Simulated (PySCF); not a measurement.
# One shape, several levels: C4H5N (SMILES c1cc[nH]c1)

Wanted: a comparison of 6 runs (BHLYP/def2-SVP, BLYP/def2-SVP, M06-L/def2-SVP, PBE/def2-SVP, PBE0/def2-SVP, TPSS/def2-SVP) of C4H5N. Input form: a Python script.

Program for the calculation: PySCF 2.14.0.

1 further run of the same task is left out (set aside as unsound or not needed).

**Experimental background.**

Electron energy loss spectroscopy of the gas, at a resolution of 18 meV, places the N-H stretch $\nu_1$, the stiffest mode, at 437 meV and the N-H out-of-plane bend $\nu_{16}$, the softest, at 59 meV [2]. The C-H out-of-plane bends $\nu_{11}$, $\nu_{13}$ and $\nu_{14}$ form a group centred near 89 meV [2], a value for the unresolved group and not for a separately resolved mode. The stretch is an anharmonic fundamental, and a harmonic calculation should come out higher by roughly 20 meV.

Excitation curves of the vibrations in the same experiment show temporary anion resonances centred at about 2.45 eV, assigned to $\pi_1^*(b_1)$, and 3.5 eV, assigned to $\pi_2^*(a_2)$ [2]. These are electron attachment energies above the vacuum level; they lie in the continuum and are not to be equated with virtual orbital energies.

The positron binding energy is $165 \pm 10$ meV, from energy-resolved annihilation in the gas, where binding shifts the C-H stretch resonance down to a peak near 0.2 eV [1]. Significant annihilation also occurs over a broad range without fundamental modes, which makes the fit less certain [1].

Sources

[1] "Positron annihilation and binding in aromatic and other ring molecules" (2023, arXiv:2312.02779)
[2] "Coupling of distant parts of pyrrole molecule through virtual and resonant states" (2022, arXiv:2208.13539)

The runs below aren't set against these values.

## Step 1: The structure to begin with

C4H5N: 10 atoms, total charge 0, spin state singlet. SMILES: `c1cc[nH]c1`. The C1–H6 distance was set to 2.373 Å, away from the relaxed value. At this shape a bond of the SMILES string is far longer than usual.

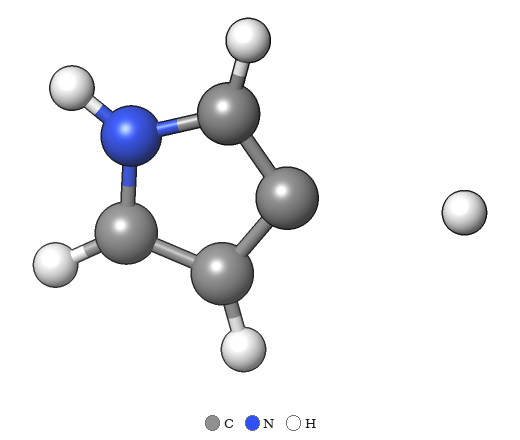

Viewed from a chosen angle; carbon grey, nitrogen blue, hydrogen white.

## Step 2: A single-point energy at BHLYP/def2-SVP (run 1)

run.py

```python
from pyscf import gto, dft

molecule = gto.Mole()
molecule.atom = '''
C     -0.019451    -0.065079     0.081629
C      0.346149    -1.383579     0.448229
C     -0.313751    -1.681479     1.612629
N     -1.059451    -0.593079     1.956429
C     -0.890151     0.397121     1.034629
H      0.721300     1.143400    -1.821400
H      1.017449    -2.040979    -0.081371
H     -0.311651    -2.573479     2.217729
H     -1.645951    -0.530179     2.767729
H     -1.397851     1.343421     1.128729
'''
molecule.max_memory = 1860
molecule.spin = 0
molecule.basis = 'def2-svp'
molecule.verbose = 4
molecule.build()

mf = dft.RKS(molecule, xc='bhandhlyp')
mf.conv_tol = 1e-10
mf.grids.level = 5
mf.kernel()
if not mf.converged:
    mf = mf.newton().run(mf.mo_coeff, mf.mo_occ)

e_final = mf.e_tot
print('E = %.10f Eh' % e_final)
```

Started as:

```console
$ OMP_NUM_THREADS=1 python run.py
```

Standard output:

```text
PySCF version 2.14.0

[... 80 lines left out ...]
converged SCF energy = -209.678222489647
E = -209.6782224896 Eh
```

Wall time 26 s (1 thread of Intel Xeon at 2.70GHz, shared host); peak memory 0.48 GiB.

## Step 3: The energy at BLYP/def2-SVP (run 2)

input.py

```python
from pyscf import gto, dft

mol = gto.M(
    atom=[
    ('C', (-0.019451, -0.065079, 0.081629)),
    ('C', (0.346149, -1.383579, 0.448229)),
    ('C', (-0.313751, -1.681479, 1.612629)),
    ('N', (-1.059451, -0.593079, 1.956429)),
    ('C', (-0.890151, 0.397121, 1.034629)),
    ('H', (0.721300, 1.143400, -1.821400)),
    ('H', (1.017449, -2.040979, -0.081371)),
    ('H', (-0.311651, -2.573479, 2.217729)),
    ('H', (-1.645951, -0.530179, 2.767729)),
    ('H', (-1.397851, 1.343421, 1.128729)),
],
    max_memory=1860,
    basis='def2-svp',
    verbose=4,
)

mf = dft.RKS(mol)
mf.xc = 'blyp'
mf.conv_tol = 1e-10
mf.grids.level = 5
mf.kernel()
if not mf.converged:
    mf = mf.newton().run(mf.mo_coeff, mf.mo_occ)

etot = mf.e_tot
print('Final energy', etot)
```

Started as:

```console
$ OMP_NUM_THREADS=1 python input.py
```

Standard output:

```text
PySCF version 2.14.0

[... 88 lines left out ...]
converged SCF energy = -209.751637846195
Final energy -209.75163784619525
```

It took 36 s on 1 thread of Intel Xeon at 2.70GHz, shared host; peak memory 0.48 GiB.

Run 3 isn't shown in full; the table further down has it.

## Step 4: The energy at PBE/def2-SVP (run 4)

input.py

```python
from pyscf import gto, dft

system = gto.M(
    atom='''
C     -0.036757    -0.122981     0.154256
C      0.654127    -2.614585     0.847030
C     -0.592903    -3.177535     3.047427
N     -2.002072    -1.120757     3.697115
C     -1.682142     0.750450     1.955165
H      1.363059     2.160713    -3.441947
H      1.922700    -3.856891    -0.153769
H     -0.588935    -4.863170     4.190900
H     -3.110397    -1.001893     5.230250
H     -2.641556     2.538698     2.132989
''',
    spin=0,
    unit='bohr',
    verbose=3,
    max_memory=1860,
    basis='def2-svp',
)

mf = dft.RKS(system)
mf.xc = 'pbe'
mf.grids.level = 5
mf.conv_tol = 1e-10
mf.kernel()
if not mf.converged:
    mf = mf.newton().run(mf.mo_coeff, mf.mo_occ)

etot = mf.e_tot
print('Final energy', etot)
```

Started as:

```console
$ OMP_NUM_THREADS=1 python input.py
```

Standard output:

```text
converged SCF energy = -209.576136427184
Final energy -209.5761364271843
```

Wall time 43 s (1 thread of Intel Xeon at 2.70GHz, shared host); peak memory 0.48 GiB.

Run 5 isn't shown in full; the table further down has it.

## Step 5: A single-point energy at TPSS/def2-SVP (run 6)

run.py

```python
from pyscf import gto, dft

mol = gto.M(
    atom='''
C       -0.019451      -0.065079       0.081629
C        0.346149      -1.383579       0.448229
C       -0.313751      -1.681479       1.612629
N       -1.059451      -0.593079       1.956429
C       -0.890151       0.397121       1.034629
H        0.721300       1.143400      -1.821400
H        1.017449      -2.040979      -0.081371
H       -0.311651      -2.573479       2.217729
H       -1.645951      -0.530179       2.767729
H       -1.397851       1.343421       1.128729
''',
    max_memory=1860,
    basis='def2-svp',
    verbose=3,
    charge=0,
)

mf = dft.RKS(mol, xc='tpss')
mf.conv_tol = 1e-10
mf.grids.level = 5
mf.kernel()
if not mf.converged:
    mf = mf.newton().run(mf.mo_coeff, mf.mo_occ)

e_final = mf.e_tot
print('Final energy', e_final)
```

Started as:

```console
$ OMP_NUM_THREADS=1 python run.py
```

Standard output:

```text
converged SCF energy = -209.878358251555
Final energy -209.87835825155508
```

Run time: 63 s. Hardware: 1 thread of Intel Xeon at 2.70GHz, shared host; peak memory 0.53 GiB.

## Step 6: Overview of the runs

| run | level | energy (Eh) | dipole moment (D) | HOMO energy (eV) | LUMO energy (eV) | wall time |
| --- | --- | --- | --- | --- | --- | --- |
| 1 | BHLYP/def2-SVP | -209.678222 | 3.32 | -7.31 | -2.12 | 26 s |
| 2 | BLYP/def2-SVP | -209.751638 | 3.30 | -5.14 | -3.80 | 36 s |
| 3 | M06-L/def2-SVP | -209.800951 | 3.28 | -5.58 | -3.86 | 50 s |
| 4 | PBE/def2-SVP | -209.576136 | 3.18 | -5.33 | -3.92 | 43 s |
| 5 | PBE0/def2-SVP | -209.579064 | 3.17 | -6.42 | -3.10 | 31 s |
| 6 | TPSS/def2-SVP | -209.878358 | 3.36 | -5.37 | -3.88 | 63 s |

## Step 7: Summary of results

| quantity | value |
| --- | --- |
| run 6: total energy | -209.87836 Eh |
| run 6: dipole moment | 3.36 D |
| run 6: HOMO energy | -5.37 eV |
| run 6: LUMO energy | -3.88 eV |
| run 6: HOMO–LUMO gap | 1.49 eV |

What this shows: The dipole moment (its size) runs from 3.17 D (PBE0/def2-SVP) to 3.36 D (TPSS/def2-SVP). The HOMO–LUMO gap runs from 1.33 eV (BLYP/def2-SVP) to 5.18 eV (BHLYP/def2-SVP). Totals of different functionals can't be ranked against each other. In runs 1, 2, 3, 4, 5, 6 a closed-shell determinant meets a far-stretched bond, which it describes badly. All runs together took 4.1 min, the longest 63 s.
